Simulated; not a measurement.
**Single-point calculation, with input and output: TiRu**

The run: single-point calculation of TiRu (8 atoms in the cell). Method and program: DFT PBE, scalar-relativistic, plane waves, PAW, no spin polarisation.

The structure derives from an entry of the Crystallography Open Database. It belongs to a series of runs on one base structure; here: the relaxed cell repeated 4 times. Figures and captions count atoms from 1; the log counts them from 0 in places.

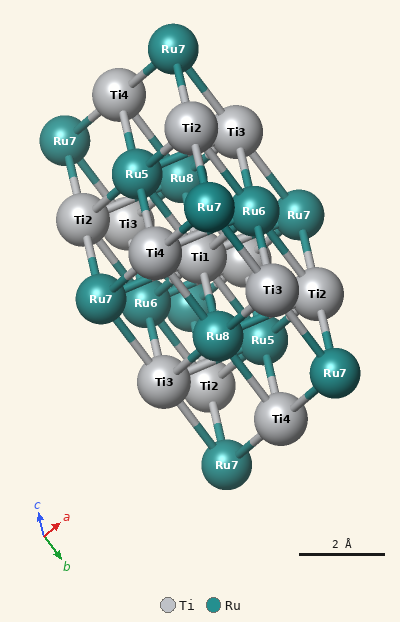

The structure as given in the input (ball-and-stick view of the cell of the calculation, seen at an oblique angle; atoms are numbered from 1 in the order of the input).

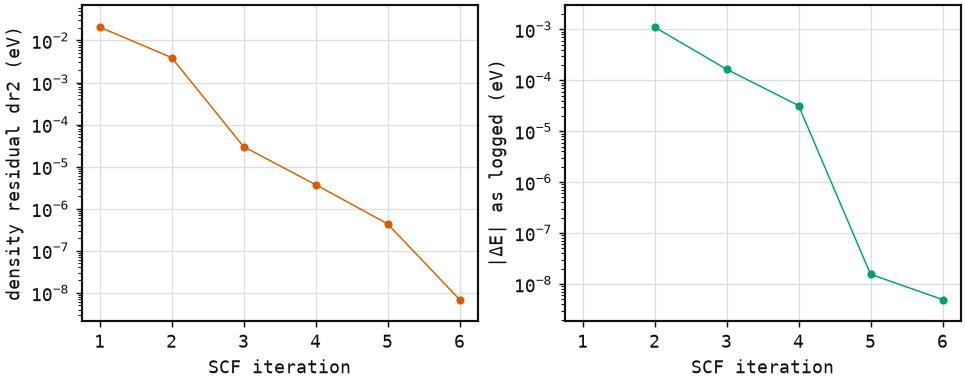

Convergence of the self-consistent field: density residual dr2 and size of the energy change against the SCF iteration. The residual falls at every step.

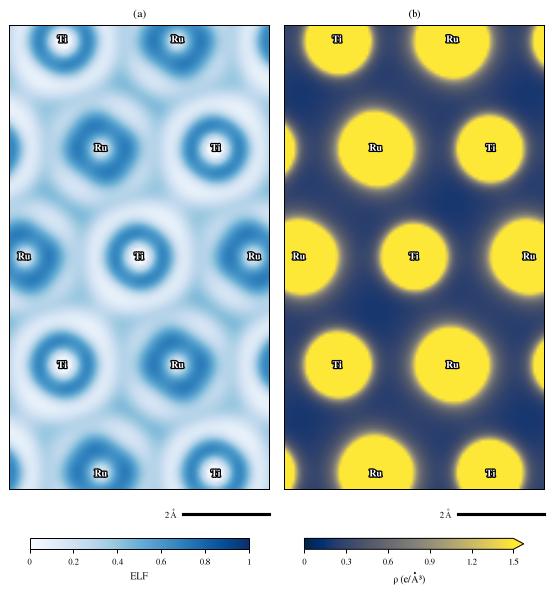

(a) ELF; (b) valence charge density (pseudo) on the (001) plane of the calculation cell. The section cuts through Ti and Ru sites. Ti–Ru (2.67 Å): ρ is about 0.33 e/Å³ halfway; the ELF is about 0.30 at the midpoint; no shared electron pair. Away from the nuclei the density in this plane falls to 0.18 e/Å³ at its lowest. The strong features right at Ti and Ru lie inside the PAW spheres (semicore, d or f shells) and say nothing about bonding. In a PAW calculation such maps are meaningful between the atoms, not at the nuclei.

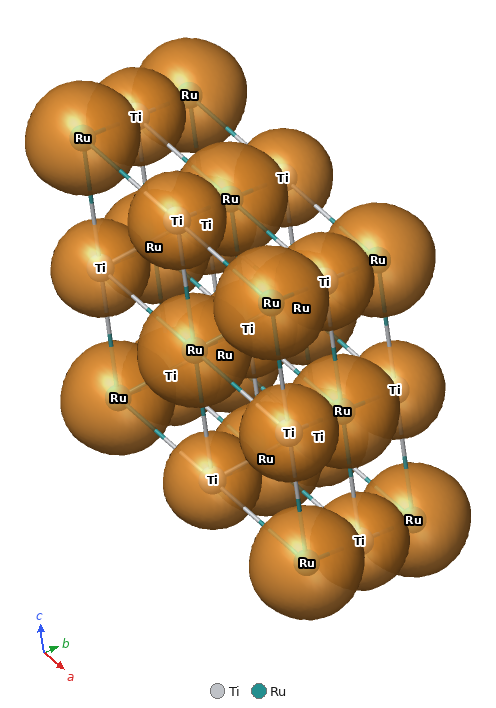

Isosurface of the valence pseudo-density at 0.6 e/Å³ (orange), seen slightly off an axis. Sticks mark near contacts. The outline is the calculation cell. At this value the density breaks into separate islands; it holds about 75 % of the electrons treated as valence (semicore included). It is pinched off along the Ti–Ru (2.67 Å) contacts. On the grid the lowest density along these lines, outside the cores, is 0.31 e/Å³ (Ti–Ru, 2.67 Å).

The input that produced these results follows, with the program's output.

### Input file
```yaml
crystal:
  lattice:
    - [-3.0813333792, 3.0813333792, 3.0813333792]
    - [3.0813333792, -3.0813333792, 3.0813333792]
    - [3.0813333792, 3.0813333792, -3.0813333792]
  atoms:
    - { symbol: Ti, position: [0.5, 0.5, 0.5] }
    - { symbol: Ti, position: [0.0, 0.0, 0.5] }
    - { symbol: Ti, position: [0.0, 0.5, 0.0] }
    - { symbol: Ti, position: [0.5, 0.0, 0.0] }
    - { symbol: Ru, position: [0.5, 0.0, 0.5] }
    - { symbol: Ru, position: [0.0, 0.5, 0.5] }
    - { symbol: Ru, position: [0.0, 0.0, 0.0] }
    - { symbol: Ru, position: [0.5, 0.5, 0.0] }
basis:
  ecutwfc: 420
kpoints:
  mp_grid: { grid: [14, 14, 14] }
hamiltonian:
  xc: pbe
scf:
  occupations: { method: gaussian, width: 0.15 }
output:
  forces: true
  stress: true
  eigenvalues: true
  write_density: true
  write_potential: true
  elf: true
  volumetric_format: npy
```

Launch command:
```bash
dft run input.yaml --threads 1 --pin off --max-ram 2560MiB --backend cpu --events-out ev --progress --plain --runs-dir out
```

### Output
```
Engine: dft, x86_64-unknown-linux-gnu
Pseudopotentials: kind: paw
Pseudopotential: Ti, paw, valence charge 12, recommended cutoff 420 eV (normal), Ti.paw
Pseudopotential: Ru, paw, valence charge 16, recommended cutoff 420 eV (normal), Ru.paw
Functional definition: PBE
  parameter kappa = 0.804
  parameter beta = 0.06672455060314922
  exchange = pbe_x(kappa = kappa, mu = beta*pi^2/3)
  correlation = pbe_c(beta = beta)
Crystal: 8 atoms, lattice volume = 117.024 Å³
Basis set: ecut = 420 eV, 2315 PW (Γ), exchange–correlation on 72×72×72 points (8 copies of the dense FFT grid, shifted against one another)
Bands: 68, of which v1, the nominal top of the filled ones, is band 56 counted from 1 (55 counted from 0)
Symmetry: 192 space group operations
Space group: Pm-3m (ITA 221), of the structure as read, at distance tolerance 4.9e-5 Å
k-points: 104 of 2744
Non-local potential: Ti, projectors of the file, l = 0: 3, l = 1: 2, l = 2: 3, l = 3: 1
Non-local potential: Ru, projectors of the file, l = 0: 3, l = 1: 2, l = 2: 2, l = 3: 1
PAW form: soft (Blöchl's): semilocal exchange-correlation on the pseudo side does not see the compensation charge
PAW one-centre angular grid: Ti, 590 points (default); XC on 64 Gauss nodes
PAW one-centre angular grid: Ru, 590 points (default); XC on 64 Gauss nodes
Initial density: superposition of atomic densities (neutral atoms: chi_scale 0, normalization atom), corrected by the library's trained network
Initial wavefunctions: pseudopotential atomic-orbital guess
Functional: x = pbe(κ = 0.804, μ = 0.2195149727645171), c = pbe(β = 0.06672455060314922)
SCF iter   1: F=—  HF=-33519.439352 eV  |F-HF|=—  |Δ(HF+E_count)|=         —  Δρ=3.45e-3  dr2=2.08e-2  ethr=1.77e-3  ⟨swp⟩=4.0  Hψ=20331  notcnv=0
preconditioner: auto → Kerker (q_TF=auto, 2.708 Å⁻¹)  [metal: Δε(μ)=0.004 eV  Ē_g=4.042 eV  σ=0.150 eV  W_gap=0.01  n_scr=42 (ndim 8)  ℏωp=23.8 eV  f_vac=0.000  D(μ)=1.95/eV (n_scr^D=12)]
SCF iter   2: F=—  HF=-33519.440460 eV  |F-HF|=—  |Δ(HF+E_count)|=   1.11e-3  Δρ=1.55e-3  dr2=3.91e-3  ethr=1.86e-5  ⟨swp⟩=2.2  Hψ=12306  notcnv=0
SCF iter   3: F=—  HF=-33519.440295 eV  |F-HF|=—  |Δ(HF+E_count)|=   1.65e-4  Δρ=2.35e-4  dr2=2.99e-5  ethr=3.49e-6  ⟨swp⟩=2.0  Hψ=9891  notcnv=0
SCF iter   4: F=—  HF=-33519.440263 eV  |F-HF|=—  |Δ(HF+E_count)|=   3.19e-5  Δρ=5.94e-5  dr2=3.73e-6  ethr=2.67e-8  ⟨swp⟩=2.0  Hψ=12389  notcnv=0
SCF iter   5: F=—  HF=-33519.440263 eV  |F-HF|=—  |Δ(HF+E_count)|=   1.55e-8  Δρ=1.88e-5  dr2=4.37e-7  ethr=3.33e-9  ⟨swp⟩=2.8  Hψ=12517  notcnv=0
SCF iter   6: F=-33519.440263 eV  HF=-33519.440263 eV  |F-HF|=3.46e-9  |Δ(HF+E_count)|=   4.94e-9  Δρ=3.41e-6  dr2=6.92e-9  ethr=8.93e-11  ⟨swp⟩=10.3  Hψ=41385  notcnv=0
SCF 1 converged in 6 iterations: F = -33519.440263 eV  dr2 = 6.92e-9
  greatest PAW one-centre occupation: 0.999 electrons in one spin orbital (limit 2), on the Ti atom at site 3 (counted from 0), in its partial waves of l = 0
SCF converged after 6 iterations
Free energy (F): -33519.440263 eV
Harris-Foulkes:  -33519.440263 eV  (|F-HF|=3.46e-9)
Internal energy: -33519.418355 eV  (E = F + TS)
E sigma→0 (E₀):  -33519.429309 eV
Entropy (-TS):   -0.021908 eV (-2.739 meV/atom)
Fermi energy:    19.016265 eV
--- Per-component energies (eV) ---
  E_band       = -872.272905
  E_kinetic    = 3153.623562
  E_local      = -8388.929339  (includes V_loc(G=0)·N_el)
  E_nonlocal   = 1397.933231
  E_hartree    = 2992.064575
  E_xc         = -1157.016848
  E_vxc        = -1451.206981  (∫ρ·V_xc dr)
  E_paw        = -18031.563123  (= ΣΔE_a)
  E_vpaw       = -1567.820516  (= ΣTr[D̂ρ^β])
  E_aug_tail   = -0.000261  (compensation charges beyond the density's cutoff)
  E_ewald      = -13485.530151
  E_smearing   = -0.021908  (= −TS)
  E_closure    = -0.000000  (closes the sum)
  Σ components = -33519.440263   (vs F -33519.440263, Δ=0.00e0)
--- Forces (eV/Å), atoms counted from 1 ---
  atom   1  Ti     0.00000000     0.00000000     0.00000000
  atom   2  Ti     0.00000000     0.00000000    -0.00000000
  atom   3  Ti     0.00000000     0.00000000     0.00000000
  atom   4  Ti     0.00000000     0.00000000    -0.00000000
  atom   5  Ru     0.00000000    -0.00000000     0.00000000
  atom   6  Ru     0.00000000    -0.00000000     0.00000000
  atom   7  Ru     0.00000000    -0.00000000    -0.00000000
  atom   8  Ru     0.00000000    -0.00000000     0.00000000
  max |Σ_I F_I| component: 1.59e-28 eV/Å
--- Stress (GPa, compression-positive) ---
        0.000161       0.000000      -0.000000
       -0.000000       0.000161       0.000000
        0.000000      -0.000000       0.000161
  P = ⅓ Tr σ = 0.0002 GPa (0.002 kbar)
--- Band table (eV; the first three rows and the last of 104) ---
  k-point 0: bands = ["-53.6697", "-53.6485", "-53.6485", "-53.6485", "-38.1642", "-38.1252", "-38.1252", "-38.1252", "-23.7585", "-23.7585", "-23.7585", "-23.7585", "-23.7585", "-23.7585", "-23.6203", "-23.6203", "-23.6203", "-23.5876", "-23.5876", "-23.5876", "-14.4729", "-14.4729", "-14.4729", "-14.4729", "-14.4729", "-14.4729", "-14.3003", "-14.3003", "-14.3003", "-14.2792", "-14.2792", "-14.2792", "11.8350", "14.0646", "14.0646", "14.0646", "14.1444", "14.1444", "14.3005", "14.3005", "14.3005", "15.9651", "15.9651", "15.9651", "15.9651", "15.9651", "15.9651", "17.5175", "17.5175", "17.5175", "19.4623", "19.4623", "19.4623", "19.9039", "19.9039", "19.9039", "20.2472", "20.2472", "20.2472", "20.2472", "20.2472", "20.2472", "20.4839", "20.4839", "20.8270", "20.8270", "20.8270", "21.7747"]
  k-point 1: bands = ["-53.6694", "-53.6488", "-53.6485", "-53.6485", "-38.1638", "-38.1258", "-38.1252", "-38.1252", "-23.7580", "-23.7580", "-23.7567", "-23.7562", "-23.7562", "-23.7561", "-23.6220", "-23.6214", "-23.6198", "-23.5896", "-23.5896", "-23.5880", "-14.4740", "-14.4740", "-14.4724", "-14.4711", "-14.4711", "-14.4708", "-14.3041", "-14.3025", "-14.3003", "-14.2822", "-14.2822", "-14.2798", "11.8876", "14.0959", "14.0982", "14.0982", "14.1726", "14.1796", "14.3189", "14.3384", "14.3384", "15.9714", "15.9714", "15.9765", "15.9765", "15.9821", "16.0078", "17.4951", "17.5086", "17.5482", "19.1383", "19.2643", "19.2643", "19.7309", "19.8589", "19.8589", "20.0745", "20.0745", "20.2412", "20.3616", "20.3616", "20.4412", "20.4533", "20.4849", "20.7853", "20.8152", "20.8152", "21.8266"]
  k-point 2: bands = ["-53.6686", "-53.6495", "-53.6485", "-53.6485", "-38.1626", "-38.1275", "-38.1253", "-38.1253", "-23.7567", "-23.7567", "-23.7516", "-23.7494", "-23.7494", "-23.7491", "-23.6271", "-23.6246", "-23.6184", "-23.5954", "-23.5954", "-23.5890", "-14.4769", "-14.4769", "-14.4706", "-14.4656", "-14.4656", "-14.4647", "-14.3152", "-14.3092", "-14.3005", "-14.2910", "-14.2910", "-14.2815", "12.0431", "14.1771", "14.1968", "14.1968", "14.2551", "14.2846", "14.3779", "14.4511", "14.4511", "15.9876", "15.9876", "16.0090", "16.0090", "16.0326", "16.1345", "17.4294", "17.4793", "17.6356", "18.5642", "18.8170", "18.8170", "19.3020", "19.6804", "19.6804", "19.8336", "19.8336", "20.1782", "20.3703", "20.4715", "20.4715", "20.4886", "20.6347", "20.6754", "20.7805", "20.7805", "21.6998"]
  k-point 103: bands = ["-53.6588", "-53.6588", "-53.6588", "-53.6385", "-38.1485", "-38.1485", "-38.1485", "-38.1043", "-23.7492", "-23.7492", "-23.7492", "-23.7294", "-23.7294", "-23.7294", "-23.6010", "-23.6010", "-23.6010", "-23.6010", "-23.6010", "-23.6010", "-14.5377", "-14.5377", "-14.5377", "-14.4941", "-14.4941", "-14.4941", "-14.3029", "-14.3029", "-14.3029", "-14.3029", "-14.3029", "-14.3029", "14.6955", "14.6955", "14.6955", "15.5801", "15.5801", "15.5801", "15.6707", "15.6707", "15.6707", "15.8647", "15.8647", "15.8647", "17.2695", "17.2695", "17.2695", "17.2695", "17.2695", "17.2695", "17.5792", "17.5792", "17.5792", "18.1102", "18.1102", "18.1102", "18.4433", "18.4433", "18.4433", "19.5440", "19.5440", "19.6348", "19.6348", "19.6348", "19.6348", "19.6348", "19.6348", "20.8131"]
```

### Key numbers

```csv
quantity,value
outcome,converged
space group (tolerance 0.01 Å),Pm-3m (221)
electrons treated,112
free energy,−33519.4403 eV
Fermi energy,19.016 eV
gap on the k-point mesh,none (metallic)
pressure,0.00 GPa
largest force (length of the vector),under 0.001 eV/Å
hardware,"1 thread of Intel Xeon @ 2.50GHz (Skylake/Cascade Lake), 64 GiB of memory available, shared host"
wall time,54 s
peak memory,0.83 GiB
```
